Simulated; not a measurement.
**Run report: CH8SSi, geometry relaxation**

System: CH8SSi.
Method: RKS PBE0-D4/def2-TZVP.

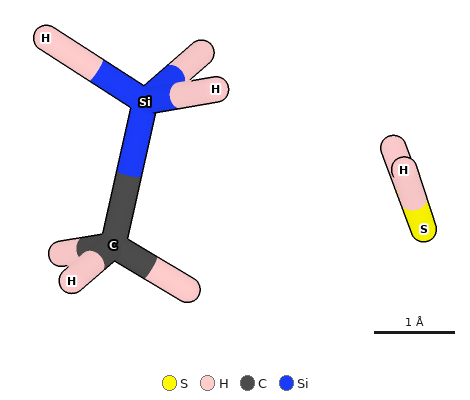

Fig. 1: The structure as given in the input (stick view, seen at a tilt). Bond lengths as drawn: C–H 1.11 Å, C–Si 1.89 Å, H–S 1.36 Å and H–Si 1.51 Å.

### Summary

| quantity | value |
| --- | --- |
| outcome | converged |
| total energy | −19872.9765 eV |
| mean-field energy | −19872.8274 eV |
| dispersion energy | −0.1491 eV |
| SCF solution under orbital rotations | stable |
| largest force (length of the vector) at the end | 0.002 eV/Å |
| dipole moment | 0.49 D |
| hardware | 4 threads of Arm Neoverse V2, 23 GiB of memory available, shared host |
| wall time | 13 s (CPU time 45 s) |
| peak memory | 0.32 GiB |

### Input file
```yaml
crystal:
  periodic: [false, false, false]
  atoms:
    - {symbol: S, position_ang: [0.404034, 0.165988, -2.832530]}
    - {symbol: H, position_ang: [0.995667, 1.167806, -2.123499]}
    - {symbol: H, position_ang: [-0.834163, 0.591506, -2.456527]}
    - {symbol: C, position_ang: [0.193854, -1.205901, 0.854429]}
    - {symbol: Si, position_ang: [-0.304105, 0.608233, 0.994083]}
    - {symbol: H, position_ang: [1.090156, -1.418558, 1.471125]}
    - {symbol: H, position_ang: [0.425889, -1.444618, -0.203182]}
    - {symbol: H, position_ang: [-0.626862, -1.868200, 1.196228]}
    - {symbol: H, position_ang: [-0.627175, 0.981241, 2.417872]}
    - {symbol: H, position_ang: [-1.522082, 0.905809, 0.156160]}
    - {symbol: H, position_ang: [0.804787, 1.516694, 0.525839]}
basis:
  gaussian: {orbitals: def2-TZVP}
hamiltonian: {xc: pbe0, dispersion: d4}
relax: {f_tol: 0.005, max_steps: 200}
```

Launch command:
```bash
dft run in.yaml --threads 4 --pin off --events-out ev --progress --plain --max-ram 9574MiB
```

### What the program printed
```
Functional definition: PBE0
  name "PBE0"
  cite "Adamo & Barone, J. Chem. Phys. 110, 6158 (1999) doi:10.1063/1.478522"
  cite "Perdew, Burke & Ernzerhof, Phys. Rev. Lett. 77, 3865 (1996) doi:10.1103/PhysRevLett.77.3865"
  parent pbe
  parameter a = 0.25
  parameter kappa = 0.804
  parameter beta = 0.06672455060314922
  exchange = (1 - a)*pbe_x(kappa = kappa, mu = beta*pi^2/3) + a*exact_x
  correlation = pbe_c(beta = beta)
1071 factors; their error is unknown
mean field evaluation 1: about -19867.7512 eV, gradient 4.7e1 eV
mean field evaluation 2: about -19865.8859 eV, gradient 5.0e1 eV
mean field evaluation 4: about -19872.7316 eV, gradient 1.2e0 eV
mean field evaluation 8: about -19872.7850 eV, gradient 2.4e-1 eV
mean field evaluation 16: about -19872.7851 eV, gradient 1.9e-5 eV
mean field -19872.78507865 eV, -730.3113813828 hartree, gradient 1.9e-5 eV, S^2 0.000000; 0 other end points of the search recorded, 0 dependent functions left out
the calculation of the forces begins
reference -19872.78511174 eV, -730.3113825988 hartree; 22, 22 occupied and 131, 131 virtual orbitals, 1071 factors
relax step   1: F+E_penalty+E_count = -19872.93730161 eV  Δ(F+E_penalty+E_count) = +0.000e0 eV  max|allowed force component| = 5.899e-1 eV/Å  Δτ_max = 0.0000 Å  (25 SCF iters, accepted)
these checks for a lower state are left out or cut short: starts, cluster_reference, orbital_swaps, neighbouring_geometries, increment
1071 factors; their error is unknown
mean field -19872.82560354 eV, -730.3128706451 hartree, gradient 2.4e-5 eV, S^2 0.000000; 0 other end points of the search recorded, 0 dependent functions left out
the calculation of the forces begins
reference -19872.82563687 eV, -730.3128718701 hartree; 22, 22 occupied and 131, 131 virtual orbitals, 1071 factors
relax step   2: F+E_penalty+E_count = -19872.97207380 eV  Δ(F+E_penalty+E_count) = -3.477e-2 eV  max|allowed force component| = 2.158e-1 eV/Å  Δτ_max = 0.1183 Å  (28 SCF iters, accepted)
these checks for a lower state are left out or cut short: starts, cluster_reference, orbital_swaps, neighbouring_geometries, increment
1071 factors; their error is unknown
mean field -19872.82596928 eV, -730.3128840860 hartree, gradient 2.4e-5 eV, S^2 0.000000; 0 other end points of the search recorded, 0 dependent functions left out
the calculation of the forces begins
reference -19872.82600233 eV, -730.3128853003 hartree; 22, 22 occupied and 131, 131 virtual orbitals, 1071 factors
relax step   3: F+E_penalty+E_count = -19872.97609940 eV  Δ(F+E_penalty+E_count) = -4.026e-3 eV  max|allowed force component| = 4.801e-2 eV/Å  Δτ_max = 0.0748 Å  (28 SCF iters, accepted)
these checks for a lower state are left out or cut short: starts, cluster_reference, orbital_swaps, neighbouring_geometries, increment
1071 factors; their error is unknown
mean field evaluation 32: about -19872.7766 eV, gradient 9.6e-4 eV
mean field -19872.82758412 eV, -730.3129434300 hartree, gradient 2.4e-5 eV, S^2 0.000000; 0 other end points of the search recorded, 0 dependent functions left out
the calculation of the forces begins
reference -19872.82761725 eV, -730.3129446475 hartree; 22, 22 occupied and 131, 131 virtual orbitals, 1071 factors
relax step   4: F+E_penalty+E_count = -19872.97636921 eV  Δ(F+E_penalty+E_count) = -2.698e-4 eV  max|allowed force component| = 1.328e-2 eV/Å  Δτ_max = 0.0309 Å  (28 SCF iters, accepted)
these checks for a lower state are left out or cut short: starts, cluster_reference, orbital_swaps, neighbouring_geometries, increment
1071 factors; their error is unknown
mean field -19872.82740375 eV, -730.3129368017 hartree, gradient 9.9e-6 eV, S^2 0.000000; 0 other end points of the search recorded, 0 dependent functions left out
the calculation of the forces begins
reference -19872.82743687 eV, -730.3129380186 hartree; 22, 22 occupied and 131, 131 virtual orbitals, 1071 factors
relax step   5: F+E_penalty+E_count = -19872.97640155 eV  Δ(F+E_penalty+E_count) = -3.234e-5 eV  max|allowed force component| = 3.669e-3 eV/Å  Δτ_max = 0.0049 Å  (22 SCF iters, accepted)
these checks for a lower state are left out or cut short: starts, cluster_reference, orbital_swaps, neighbouring_geometries, increment
1071 factors; their error is unknown
mean field -19872.82725942 eV, -730.3129314976 hartree, gradient 2.4e-5 eV, S^2 0.000000; 0 other end points of the search recorded, 0 dependent functions left out
the calculation of the forces begins
reference -19872.82729252 eV, -730.3129327139 hartree; 22, 22 occupied and 131, 131 virtual orbitals, 1071 factors
relax step   6: F+E_penalty+E_count = -19872.97643853 eV  Δ(F+E_penalty+E_count) = -3.698e-5 eV  max|allowed force component| = 6.511e-3 eV/Å  Δτ_max = 0.0107 Å  (29 SCF iters, accepted)
these checks for a lower state are left out or cut short: starts, cluster_reference, orbital_swaps, neighbouring_geometries, increment
1071 factors; their error is unknown
mean field -19872.82731483 eV, -730.3129335338 hartree, gradient 1.3e-5 eV, S^2 0.000000; 0 other end points of the search recorded, 0 dependent functions left out
the calculation of the forces begins
reference -19872.82734792 eV, -730.3129347499 hartree; 22, 22 occupied and 131, 131 virtual orbitals, 1071 factors
relax step   7: F+E_penalty+E_count = -19872.97645022 eV  Δ(F+E_penalty+E_count) = -1.170e-5 eV  max|allowed force component| = 5.799e-3 eV/Å  Δτ_max = 0.0078 Å  (22 SCF iters, accepted)
these checks for a lower state are left out or cut short: starts, cluster_reference, orbital_swaps, neighbouring_geometries, increment
1071 factors; their error is unknown
mean field -19872.82736929 eV, -730.3129355353 hartree, gradient 1.4e-5 eV, S^2 0.000000; 0 other end points of the search recorded, 0 dependent functions left out
the calculation of the forces begins
reference -19872.82740239 eV, -730.3129367516 hartree; 22, 22 occupied and 131, 131 virtual orbitals, 1071 factors
relax step   8: F+E_penalty+E_count = -19872.97645341 eV  Δ(F+E_penalty+E_count) = -3.184e-6 eV  max|allowed force component| = 2.267e-3 eV/Å  Δτ_max = 0.0038 Å  (21 SCF iters, accepted)
1071 factors; their error is unknown
mean field evaluation 64: about -19872.8274 eV, gradient 1.4e-5 eV
```

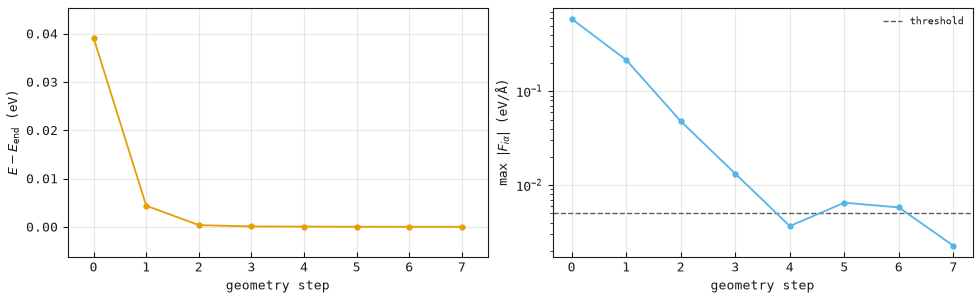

Fig. 2: Progress of the relaxation, step by step (the first geometry is step 0 here and step 1 in the log).

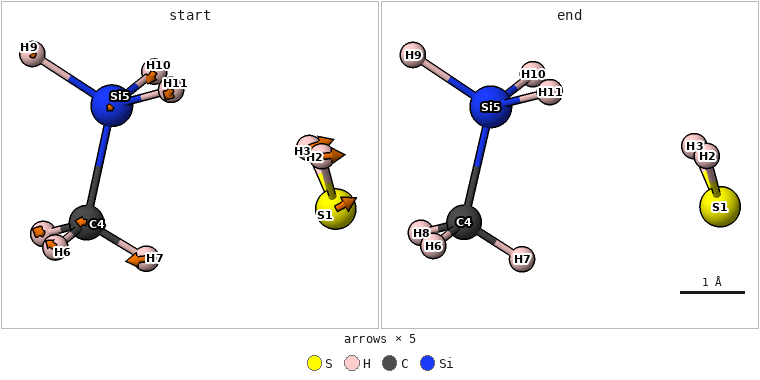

Fig. 3: Before (left) and after (right) the relaxation, at one scale (ball-and-stick view, seen on its broad side). The orange arrows give the displacements, magnified 5 times. The energy falls by 0.039 eV in 7 geometry steps. Largest force component: 0.59 eV/Å at the start, 0.0023 eV/Å at the end. The largest move after the best rigid fit is that of H3, 0.086 Å. By element the largest moves are H 0.086 Å, S 0.079 Å, C 0.039 Å, Si 0.024 Å. Among the contacts that change: S1–H2 1.362 → 1.342 Å, C4–Si5 1.886 → 1.867 Å, Si5–H10 1.508 → 1.489 Å, C4–H6 1.109 → 1.092 Å. (Atoms are counted from 1 in the order of the input.)

```
mean field -19872.82736929 eV, -730.3129355353 hartree, gradient 1.4e-5 eV, S^2 0.000000; 1 other end points of the search recorded, 0 dependent functions left out
the calculation of the forces begins
reference -19872.82740239 eV, -730.3129367516 hartree; 22, 22 occupied and 131, 131 virtual orbitals, 1071 factors
Total energy: -19872.97648650 eV, -730.3184154917 hartree
Atom 0 at     0.393000     0.218855    -2.889296 Å, force    -0.000329     0.000029     0.000108 eV/Å
Atom 1 at     0.998645     1.194572    -2.195388 Å, force     0.000176    -0.000278    -0.000226 eV/Å
Atom 2 at    -0.825100     0.645276    -2.522430 Å, force     0.000408     0.000161    -0.000029 eV/Å
Atom 3 at     0.190560    -1.211289     0.893630 Å, force     0.000666    -0.002267     0.000306 eV/Å
Atom 4 at    -0.302407     0.586328     1.003541 Å, force    -0.000398     0.001135     0.000197 eV/Å
Atom 5 at     1.071947    -1.410034     1.507375 Å, force    -0.000233     0.000412    -0.000290 eV/Å
Atom 6 at     0.422657    -1.473835    -0.140647 Å, force    -0.000178     0.000572     0.000134 eV/Å
Atom 7 at    -0.618465    -1.857362     1.241634 Å, force     0.000097     0.000509    -0.000146 eV/Å
Atom 8 at    -0.623464     0.970688     2.405308 Å, force     0.000085    -0.000210    -0.000182 eV/Å
Atom 9 at    -1.503774     0.864152     0.168007 Å, force     0.000234    -0.000002     0.000173 eV/Å
Atom 10 at     0.796402     1.472648     0.528265 Å, force    -0.000526    -0.000060    -0.000045 eV/Å
Dipole moment:    -0.022095    -0.011702     0.097994 e Å
```

### Trajectory as extended XYZ (Å, eV, eV/Å), 8 frames, from step=1 to step=8
```
11
Properties=species:S:1:pos:R:3:forces:R:3 step=1 energy=-19872.93730
S     0.4040    0.1660   -2.8325   -0.2581   0.5899   0.4142
H     0.9957    1.1678   -2.1235   -0.1875  -0.3927  -0.2815
H    -0.8342    0.5915   -2.4565    0.4482  -0.1885  -0.1634
C     0.1939   -1.2059    0.8544    0.0477  -0.1612  -0.0368
Si   -0.3041    0.6082    0.9941   -0.0072   0.0067   0.0383
H     1.0902   -1.4186    1.4711   -0.4293   0.1059  -0.2972
H     0.4259   -1.4446   -0.2032   -0.1092   0.0916   0.5300
H    -0.6269   -1.8682    1.1962    0.3932   0.3209  -0.1666
H    -0.6272    0.9812    2.4179    0.0693  -0.0900  -0.2996
H    -1.5221    0.9058    0.1562    0.2596  -0.0771   0.1711
H     0.8048    1.5167    0.5258   -0.2266  -0.2053   0.0915
11
Properties=species:S:1:pos:R:3:forces:R:3 step=2 energy=-19872.97207
S     0.4066    0.2120   -2.9415   -0.0996   0.2158   0.1892
H     1.0034    1.1869   -2.2235   -0.0898  -0.1521  -0.1121
H    -0.8223    0.6144   -2.5549    0.1867  -0.0627  -0.0605
C     0.1889   -1.2087    0.8943   -0.0010   0.0045  -0.0058
Si   -0.3061    0.5944    1.0320    0.0167  -0.0534  -0.0160
H     1.0749   -1.4169    1.5058   -0.1166   0.0252  -0.0838
H     0.4199   -1.4528   -0.1494   -0.0283   0.0217   0.1411
H    -0.6233   -1.8622    1.2342    0.1098   0.0842  -0.0480
H    -0.6262    0.9616    2.4426    0.0163  -0.0183  -0.0706
H    -1.5110    0.8830    0.1974    0.0601  -0.0175   0.0421
H     0.7951    1.4882    0.5629   -0.0544  -0.0474   0.0245
11
Properties=species:S:1:pos:R:3:forces:R:3 step=3 energy=-19872.97610
S     0.3992    0.1973   -2.8685    0.0033  -0.0065  -0.0151
H     0.9938    1.1812   -2.1771    0.0018   0.0064   0.0040
H    -0.8240    0.6136   -2.5079   -0.0047   0.0043   0.0023
C     0.1899   -1.2020    0.8765   -0.0102   0.0377   0.0035
Si   -0.3028    0.5950    1.0065    0.0132  -0.0480  -0.0073
H     1.0706   -1.4071    1.4872    0.0283  -0.0076   0.0217
H     0.4215   -1.4531   -0.1598    0.0051  -0.0036  -0.0258
H    -0.6186   -1.8507    1.2174   -0.0260  -0.0220   0.0130
H    -0.6220    0.9627    2.4117   -0.0060   0.0105   0.0205
H    -1.5036    0.8797    0.1748   -0.0181   0.0101  -0.0108
H     0.7959    1.4835    0.5392    0.0133   0.0188  -0.0061
11
Properties=species:S:1:pos:R:3:forces:R:3 step=4 energy=-19872.97637
S     0.3994    0.2093   -2.8969   -0.0009   0.0009   0.0030
H     0.9959    1.1843   -2.1940    0.0014   0.0007  -0.0002
H    -0.8224    0.6197   -2.5242   -0.0013   0.0006  -0.0005
C     0.1896   -1.2055    0.8859   -0.0034   0.0133  -0.0004
Si   -0.3030    0.5916    1.0123    0.0019  -0.0084   0.0025
H     1.0709   -1.4097    1.4976    0.0031  -0.0013   0.0019
H     0.4215   -1.4579   -0.1508    0.0017  -0.0042  -0.0044
H    -0.6196   -1.8542    1.2279   -0.0024  -0.0029   0.0010
H    -0.6231    0.9625    2.4177   -0.0013   0.0030   0.0030
H    -1.5046    0.8777    0.1800   -0.0016  -0.0017  -0.0032
H     0.7954    1.4821    0.5445    0.0027   0.0000  -0.0028
11
Properties=species:S:1:pos:R:3:forces:R:3 step=5 energy=-19872.97640
S     0.3982    0.2096   -2.8922   -0.0007   0.0009   0.0012
H     0.9959    1.1859   -2.1922    0.0001   0.0002  -0.0003
H    -0.8233    0.6233   -2.5222    0.0003   0.0009  -0.0002
C     0.1898   -1.2061    0.8861   -0.0009   0.0037   0.0008
Si   -0.3027    0.5909    1.0102    0.0004  -0.0017  -0.0002
H     1.0711   -1.4095    1.4984   -0.0003  -0.0009  -0.0003
H     0.4220   -1.4604   -0.1503    0.0000  -0.0010   0.0007
H    -0.6195   -1.8544    1.2290    0.0008  -0.0006  -0.0002
H    -0.6233    0.9639    2.4151   -0.0002   0.0014  -0.0007
H    -1.5041    0.8759    0.1769    0.0004  -0.0016  -0.0002
H     0.7959    1.4808    0.5412    0.0002  -0.0012  -0.0005
11
Properties=species:S:1:pos:R:3:forces:R:3 step=6 energy=-19872.97644
S     0.3953    0.2139   -2.8879   -0.0001  -0.0006  -0.0012
H     0.9962    1.1909   -2.1918   -0.0003   0.0005   0.0002
H    -0.8250    0.6338   -2.5210    0.0005   0.0011   0.0003
C     0.1903   -1.2086    0.8893    0.0019  -0.0065   0.0012
Si   -0.3021    0.5886    1.0058   -0.0017   0.0058  -0.0002
H     1.0713   -1.4097    1.5029   -0.0019   0.0001  -0.0015
H     0.4228   -1.4677   -0.1458   -0.0009   0.0015   0.0028
H    -0.6192   -1.8556    1.2347    0.0019   0.0012  -0.0008
H    -0.6235    0.9677    2.4090    0.0005  -0.0003  -0.0024
H    -1.5032    0.8702    0.1708    0.0020  -0.0009   0.0012
H     0.7971    1.4765    0.5340   -0.0020  -0.0018   0.0004
11
Properties=species:S:1:pos:R:3:forces:R:3 step=7 energy=-19872.97645
S     0.3937    0.2177   -2.8885   -0.0002  -0.0005  -0.0007
H     0.9972    1.1941   -2.1937    0.0000   0.0001   0.0000
H    -0.8254    0.6415   -2.5219    0.0004   0.0005   0.0002
C     0.1905   -1.2106    0.8924    0.0016  -0.0058   0.0013
Si   -0.3021    0.5869    1.0040   -0.0011   0.0044  -0.0014
H     1.0716   -1.4101    1.5063   -0.0011   0.0003  -0.0009
H     0.4229   -1.4723   -0.1420   -0.0006   0.0015   0.0014
H    -0.6188   -1.8568    1.2395    0.0009   0.0009  -0.0005
H    -0.6236    0.9700    2.4061    0.0004  -0.0005  -0.0016
H    -1.5030    0.8660    0.1681    0.0007  -0.0004   0.0013
H     0.7970    1.4735    0.5297   -0.0011  -0.0007   0.0010
11
Properties=species:S:1:pos:R:3:forces:R:3 step=8 energy=-19872.97645
S     0.3930    0.2189   -2.8893   -0.0003   0.0000   0.0001
H     0.9986    1.1946   -2.1954    0.0002  -0.0003  -0.0002
H    -0.8251    0.6453   -2.5224    0.0004   0.0002   0.0000
C     0.1906   -1.2113    0.8936    0.0007  -0.0023   0.0003
Si   -0.3024    0.5863    1.0035   -0.0004   0.0011   0.0002
H     1.0719   -1.4100    1.5074   -0.0002   0.0004  -0.0003
H     0.4227   -1.4738   -0.1406   -0.0002   0.0006   0.0001
H    -0.6185   -1.8574    1.2416    0.0001   0.0005  -0.0001
H    -0.6235    0.9707    2.4053    0.0001  -0.0002  -0.0002
H    -1.5038    0.8642    0.1680    0.0002   0.0000   0.0002
H     0.7964    1.4726    0.5283   -0.0005  -0.0001   0.0000
```
